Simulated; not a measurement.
# W: vibrations against volume

This session takes W and sets out to derive Grüneisen parameters.

This is W in the fcc structure; at room conditions it is bcc.

Computed with an electronic-structure code (DFT LDA, scalar-relativistic, plane waves, PAW, unless a step's input says otherwise).

2 further runs of the same task are left out: 2 set aside as unsound or not needed.

## (1) The system as given

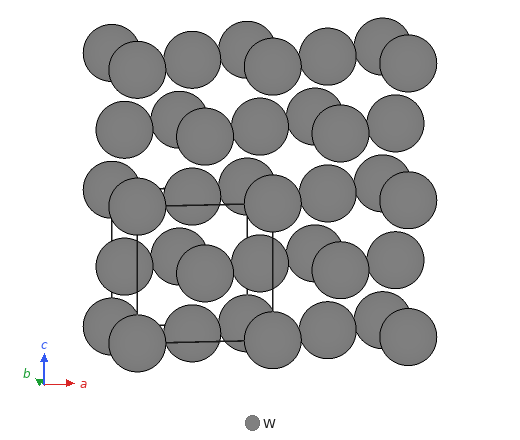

Start, viewed slightly off an axis; tungsten grey. 2×1×2 cells are drawn. Atoms on the faces are drawn again on the opposite ones. The cell drawn here is the conventional one.

Structure file:

```
CELL_PARAMETERS angstrom
0.00000 1.98716 1.98716
1.98716 0.00000 1.98716
1.98716 1.98716 0.00000
ATOMIC_POSITIONS crystal
W 0.00000 0.00000 0.00000
```

It is the result of an earlier relaxation at this level (volume 15.69 Å³/atom; gap on the mesh: none (metal)).

## (2) Phonons at rest

The input, input.yaml:

```yaml
crystal:
  lattice:
    - [0.0, 1.9871633022, 1.9871633022]
    - [1.9871633022, 0.0, 1.9871633022]
    - [1.9871633022, 1.9871633022, 0.0]
  atoms:
    - { symbol: W, position: [0.0, 0.0, 0.0] }
basis:
  ecutwfc: 420
kpoints:
  mp_grid: { grid: [20, 20, 20] }
hamiltonian:
  xc: lda
scf:
  occupations: { method: fermi_dirac, width: 0.15 }
output:
  eigenvalues: true
phonons:
  method: dfpt
  eigenvectors: true
  qmesh: [2, 2, 2]
  temperatures: { t_max: 1000, t_step: 100 }
  qpath:
    path:
      - [[0.0, 0.0, 0.0], [0.5, 0.0, 0.5], [0.625, 0.25, 0.625]]
      - [[0.375, 0.375, 0.75], [0.0, 0.0, 0.0], [0.5, 0.5, 0.5], [0.5, 0.25, 0.75], [0.5, 0.0, 0.5]]
    npoints: 8
```

On the command line:

```console
dft run input.yaml --threads 1 --pin off --max-ram 3072MiB --backend cpu --events-out ev --progress --plain --runs-dir out
```

What it wrote, shortened:

```text
Warning: RAYON_NUM_THREADS=1 ignored (pool sized by the plan → 1); use --threads N
[...]
Pseudopotentials: kind: paw
Pseudopotential: W, paw, valence charge 14, recommended cutoff 420 eV (normal), W.paw
Functional definition: SPW92
[...]
Crystal: 1 atoms, lattice volume = 15.694 Å³
Basis set: ecut = 420 eV, 331 PW (Γ), exchange–correlation on 40×40×40 points (8 copies of the dense FFT grid, shifted against one another)
Bands: 11, of which v1, the nominal top of the filled ones, is band 7 counted from 1 (6 counted from 0)
Symmetry: 48 space group operations
k-points: 256 of 8000
[...]
SCF iter   1: F=—  HF=-10129.397322 eV  |F-HF|=—  |Δ(HF+E_count)|=         —  Δρ=7.77e-3  dr2=8.13e-3  ethr=1.77e-3  ⟨swp⟩=5.0  Hψ=15224  notcnv=0
[...]
SCF iter   7: F=-10129.394062 eV  HF=-10129.394062 eV  |F-HF|=3.64e-12  |Δ(HF+E_count)|=  2.00e-11  Δρ=3.03e-8  dr2=4.91e-14  ethr=1.00e-12  ⟨swp⟩=6.0  Hψ=11164  notcnv=0
[...]
NSCF: frozen V_eff on 256 k-points
WARN: eigensolver did not converge in 2 slots of this pass, the one above among them; of largest residual over every band (k=75): 1 band(s) unlocked (lowest unlocked band 10, counted from 0; max residual 1.89e-5 eV among the unlocked bands, 1.89e-5 eV over every band); of lowest unlocked [...]
NSCF: frozen V_eff on 641 k-points
[...]
NSCF: frozen V_eff on 4224 k-points
DFPT response loops at q = (0, 0, -0.5) (fractional): mixed as the last ones told, above
NSCF: frozen V_eff on 2332 k-points
DFPT response loops at q = (0, -0.5, -0.5) (fractional): mixed as the last ones told, above
SCF converged after 7 iterations
Free energy (F): -10129.394062 eV
[...]
E sigma→0 (E₀):  -10129.352245 eV
Entropy (-TS):   -0.083635 eV (-83.635 meV/atom)
Fermi energy:    22.060020 eV
[...]
--- Band table (eV; the first three rows and the last of 256) ---
  k-point 0: bands = ["-51.4499", "-15.0367", "-15.0367", "-15.0367", "12.8700", "21.3988", "21.3988", "21.3988", "24.6949", "24.6949", "35.0077"]
[...]
--- Phonons (Γ-DFPT): 1 representative perturbation + reference (Σ response iterations 2) ---
  ASR residual: 1.256e-3 → 0.000e0 eV/Å²; symmetrization residual: 5.684e-13 eV/Å²
  ASR residual per site (eV/Å²): 1.26e-3
  Γ frequencies (cm⁻¹): 0.00 0.00 0.00
--- Phonons (arbitrary-q DFPT): 3 irreducible q on the 2×2×2 mesh ---
  q = [0.0000, 0.0000, 0.0000] (star 1, of the zone-centre solve; hermiticity 3.47e-11, symmetrization 4.52e-10): -0.00 -0.00 -0.00
  q = [0.0000, 0.0000, -0.5000] (star 4, 1 solved perturbation on 2112 of 8000 k-point pairs; hermiticity 7.47e-7, symmetrization 3.73e-7): 29.81 29.81 230.95
  q = [0.0000, -0.5000, -0.5000] (star 3, 2 solved perturbations in 1807 linear systems a pass and spin channel, the states on 1166 of 8000 k-point pairs; hermiticity 1.52e-8, symmetrization 3.14e-9): 107.63 107.63 219.73
  sum rule: each row above includes the acoustic sum rule's correction from the zone centre's row sums; it moved no ω² by more than (1.36 cm⁻¹)²
  mesh force constants: q→R imaginary residual 0.00e0; ASR residual 1.256e-3 → 0.000e0 eV/Å²; symmetrization residual 7.994e-15 eV/Å²
  interpolated dispersion: 50 rows × 3 modes
  density of states and harmonic sums: on the 28×28×28 q-mesh, interpolated from the force constants of a 2×2×2 supercell (no non-analytic term)
  largest difference from the sums on the solved wave vectors: F 8.64e-3 eV, S 2.95e-5 and C_V 2.63e-5 eV/K
[...]
```

Run time: 3.3 min. Hardware: 1 thread of Intel Xeon at 2.50GHz (Skylake/Cascade Lake), shared host; peak memory 1.1 GiB.

Frequencies at the path's corners, from the force constants of the 2×2×2 mesh (cm⁻¹):

```
point  frequencies
    X  108 108 220
    U   86 158 196
    K   86 158 196
    L    30 30 231
    W  108 174 174
```

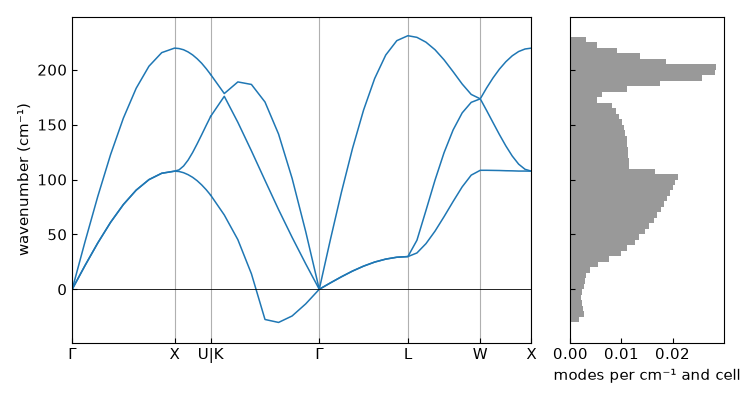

Phonon dispersion and density of states; imaginary frequencies are drawn below zero.

With imaginary modes the harmonic sums leave part of the spectrum out, so they are not quoted.

## (3) The cell at 0.98 of its volume

The input, input.yaml:

```yaml
crystal:
  lattice:
    - [0.0, 1.9738262339, 1.9738262339]
    - [1.9738262339, 0.0, 1.9738262339]
    - [1.9738262339, 1.9738262339, 0.0]
  atoms:
    - { symbol: W, position: [0.0, 0.0, 0.0] }
basis:
  ecutwfc: 420
kpoints:
  mp_grid: { grid: [20, 20, 20] }
hamiltonian:
  xc: lda
scf:
  occupations: { method: fermi_dirac, width: 0.15 }
output:
  forces: true
  stress: true
  eigenvalues: true
```

On the command line:

```console
dft run input.yaml --threads 1 --pin off --max-ram 3072MiB --backend cpu --events-out ev --progress --plain --runs-dir out
```

What it wrote, shortened:

```text
Warning: RAYON_NUM_THREADS=1 ignored (pool sized by the plan → 1); use --threads N
[...]
[... 3 set-up lines as earlier in the session ...]
[...]
Crystal: 1 atoms, lattice volume = 15.380 Å³
Basis set: ecut = 420 eV, 307 PW (Γ)
Bands: 11, of which v1, the nominal top of the filled ones, is band 7 counted from 1 (6 counted from 0)
[... 1 set-up line as earlier in the session ...]
Space group: Fm-3m (ITA 225), of the structure as read, at distance tolerance 2.5e-5 Å
k-points: 256 of 8000
[...]
SCF iter   1: F=—  HF=-10129.391170 eV  |F-HF|=—  |Δ(HF+E_count)|=         —  Δρ=7.96e-3  dr2=8.31e-3  ethr=1.77e-3  ⟨swp⟩=5.0  Hψ=15183  notcnv=0
[...]
SCF iter   6: F=-10129.387800 eV  HF=-10129.387800 eV  |F-HF|=1.16e-10  |Δ(HF+E_count)|=   4.84e-9  Δρ=1.05e-6  dr2=1.42e-10  ethr=7.63e-11  ⟨swp⟩=2.0  Hψ=9321  notcnv=0
[...]
SCF converged after 6 iterations
Free energy (F): -10129.387800 eV
[...]
E sigma→0 (E₀):  -10129.346999 eV
Entropy (-TS):   -0.081602 eV (-81.602 meV/atom)
Fermi energy:    22.576612 eV
[...]
--- Forces (eV/Å), atoms counted from 1 ---
  atom   1  W     -0.00000000    -0.00000000     0.00000000
[...]
--- Stress (GPa, compression-positive) ---
        6.502717       0.000000       0.000000
        0.000000       6.502717       0.000000
        0.000000       0.000000       6.502717
  P = ⅓ Tr σ = 6.5027 GPa (65.027 kbar)
--- Band table (eV; the first three rows and the last of 256) ---
  k-point 0: bands = ["-50.8996", "-14.4540", "-14.4540", "-14.4540", "13.2845", "21.8863", "21.8863", "21.8863", "25.2794", "25.2794", "35.5474"]
[...]
```

It took 10 s on 1 thread of Intel Xeon at 2.50GHz (Skylake/Cascade Lake), shared host; peak memory 0.33 GiB.

## (4) Changing settings: same input

Edit input.yaml of step 3 so:

```diff
@@ -17,3 +17,3 @@
   forces: true
+  eigenvalues: true
   stress: true
-  eigenvalues: true
```

On the command line:

```console
dft run input.yaml --threads 1 --pin off --max-ram 3072MiB --backend cpu --events-out ev --progress --plain --runs-dir out
```

What it wrote, shortened:

```text
Warning: RAYON_NUM_THREADS=1 ignored (pool sized by the plan → 1); use --threads N
[...]
[... 3 set-up lines as earlier in the session ...]
[...]
Crystal: 1 atoms, lattice volume = 15.380 Å³
Basis set: ecut = 420 eV, 307 PW (Γ)
Bands: 11, of which v1, the nominal top of the filled ones, is band 7 counted from 1 (6 counted from 0)
[... 2 set-up lines as earlier in the session ...]
k-points: 256 of 8000
[...]
SCF iter   1: F=—  HF=-10129.391170 eV  |F-HF|=—  |Δ(HF+E_count)|=         —  Δρ=7.96e-3  dr2=8.31e-3  ethr=1.77e-3  ⟨swp⟩=5.0  Hψ=15183  notcnv=0
[...]
SCF iter   6: F=-10129.387800 eV  HF=-10129.387800 eV  |F-HF|=1.16e-10  |Δ(HF+E_count)|=   4.84e-9  Δρ=1.05e-6  dr2=1.42e-10  ethr=7.63e-11  ⟨swp⟩=2.0  Hψ=9321  notcnv=0
[...]
SCF converged after 6 iterations
Free energy (F): -10129.387800 eV
[...]
E sigma→0 (E₀):  -10129.346999 eV
Entropy (-TS):   -0.081602 eV (-81.602 meV/atom)
Fermi energy:    22.576612 eV
[...]
--- Forces (eV/Å), atoms counted from 1 ---
  atom   1  W     -0.00000000    -0.00000000     0.00000000
[...]
--- Stress (GPa, compression-positive) ---
        6.502717       0.000000       0.000000
        0.000000       6.502717       0.000000
        0.000000       0.000000       6.502717
  P = ⅓ Tr σ = 6.5027 GPa (65.027 kbar)
--- Band table (eV; the first three rows and the last of 256) ---
  k-point 0: bands = ["-50.8996", "-14.4540", "-14.4540", "-14.4540", "13.2845", "21.8863", "21.8863", "21.8863", "25.2794", "25.2794", "35.5474"]
[...]
```

Wall time 7.1 s (1 thread of Intel Xeon at 2.50GHz (Skylake/Cascade Lake), shared host); peak memory 0.33 GiB.

| run | ending | energy change | pressure (GPa) | gap (eV) | force (eV/Å) | cycles | time |
| --- | --- | --- | --- | --- | --- | --- | --- |
| step 3 | converged | 0 | 6.5 | 0.00 | 0.00 | 6 | 10 s |
| variant | converged | 0.0 meV/atom | 6.5 | 0.00 | 0.00 | 6 | 7.1 s |

Energy and cycle count are those of the reference, so the change (incidental keys) left the result and the number of cycles as they were. Cost: 7.1 s against 10 s.

## (5) Phonons at 0.98 V

Edit input.yaml of step 3 so:

```diff
@@ -16,4 +16,12 @@
 output:
-  forces: true
-  stress: true
   eigenvalues: true
+phonons:
+  method: dfpt
+  eigenvectors: true
+  qmesh: [2, 2, 2]
+  temperatures: { t_max: 1000, t_step: 100 }
+  qpath:
+    path:
+      - [[0.0, 0.0, 0.0], [0.5, 0.0, 0.5], [0.625, 0.25, 0.625]]
+      - [[0.375, 0.375, 0.75], [0.0, 0.0, 0.0], [0.5, 0.5, 0.5], [0.5, 0.25, 0.75], [0.5, 0.0, 0.5]]
+    npoints: 8
```

On the command line:

```console
dft run input.yaml --threads 1 --pin off --max-ram 3072MiB --backend cpu --events-out ev --progress --plain --runs-dir out
```

What it wrote, shortened:

```text
Warning: RAYON_NUM_THREADS=1 ignored (pool sized by the plan → 1); use --threads N
[...]
[... 3 set-up lines as earlier in the session ...]
[...]
Crystal: 1 atoms, lattice volume = 15.380 Å³
Basis set: ecut = 420 eV, 307 PW (Γ), exchange–correlation on 40×40×40 points (8 copies of the dense FFT grid, shifted against one another)
Bands: 11, of which v1, the nominal top of the filled ones, is band 7 counted from 1 (6 counted from 0)
[... 1 set-up line as earlier in the session ...]
k-points: 256 of 8000
[...]
SCF iter   1: F=—  HF=-10129.391170 eV  |F-HF|=—  |Δ(HF+E_count)|=         —  Δρ=7.96e-3  dr2=8.31e-3  ethr=1.77e-3  ⟨swp⟩=5.0  Hψ=15183  notcnv=0
[...]
SCF iter   7: F=-10129.387801 eV  HF=-10129.387801 eV  |F-HF|=5.46e-12  |Δ(HF+E_count)|=  4.73e-11  Δρ=7.45e-8  dr2=4.54e-13  ethr=1.00e-12  ⟨swp⟩=6.0  Hψ=11843  notcnv=0
[...]
NSCF: frozen V_eff on 256 k-points
[...]
WARN: eigensolver did not converge in 2 slots of this pass, the one above among them; of largest residual over every band (k=75): 1 band(s) unlocked (lowest unlocked band 10, counted from 0; max residual 7.97e-6 eV among the unlocked bands, 7.97e-6 eV over every band); of lowest unlocked [...]
  ASR residual per site (eV/Å²): 1.21e-3
  Γ frequencies (cm⁻¹): 0.00 0.00 0.00
--- Phonons (arbitrary-q DFPT): 3 irreducible q on the 2×2×2 mesh ---
  q = [0.0000, 0.0000, 0.0000] (star 1, of the zone-centre solve; hermiticity 5.56e-11, symmetrization 1.96e-10): -0.00 -0.00 -0.00
  q = [0.0000, 0.0000, -0.5000] (star 4, 1 solved perturbation on 2112 of 8000 k-point pairs; hermiticity 6.64e-7, symmetrization 3.32e-7): 35.28 35.28 239.96
  q = [0.0000, -0.5000, -0.5000] (star 3, 2 solved perturbations in 1807 linear systems a pass and spin channel, the states on 1166 of 8000 k-point pairs; hermiticity 1.15e-8, symmetrization 2.78e-9): 114.65 114.65 229.14
  sum rule: each row above includes the acoustic sum rule's correction from the zone centre's row sums; it moved no ω² by more than (1.34 cm⁻¹)²
  mesh force constants: q→R imaginary residual 0.00e0; ASR residual 1.212e-3 → 0.000e0 eV/Å²; symmetrization residual 1.243e-14 eV/Å²
  interpolated dispersion: 50 rows × 3 modes
  density of states and harmonic sums: on the 28×28×28 q-mesh, interpolated from the force constants of a 2×2×2 supercell (no non-analytic term)
  largest difference from the sums on the solved wave vectors: F 1.14e-2 eV, S 3.86e-5 and C_V 2.72e-5 eV/K
[...]
```

Run time: 3.1 min. Hardware: 1 thread of Intel Xeon at 2.50GHz (Skylake/Cascade Lake), shared host; peak memory 1.1 GiB.

From phbands.tsv, interpolated from the 2×2×2 mesh, the frequencies at the labelled points (cm⁻¹; i: imaginary):

```
point  frequencies
    X  115 115 229
    U   92 165 204
    K   92 165 204
    L    35 35 240
    W  115 182 182
```

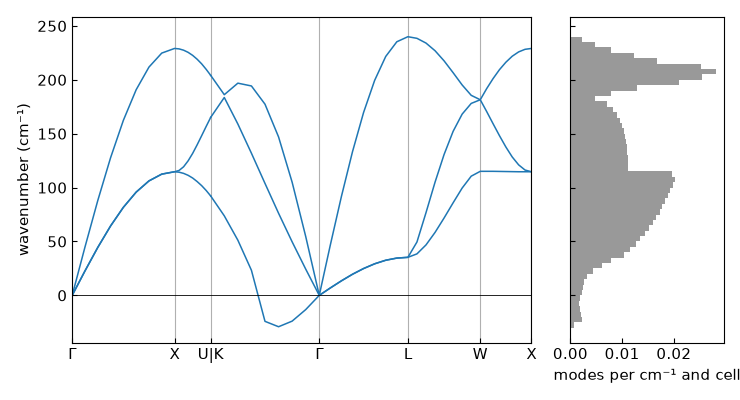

Phonon dispersion and density of states; imaginary frequencies are drawn below zero.

With imaginary modes the harmonic sums leave part of the spectrum out, so they are not quoted.

(Continued in part 2 of 2.)
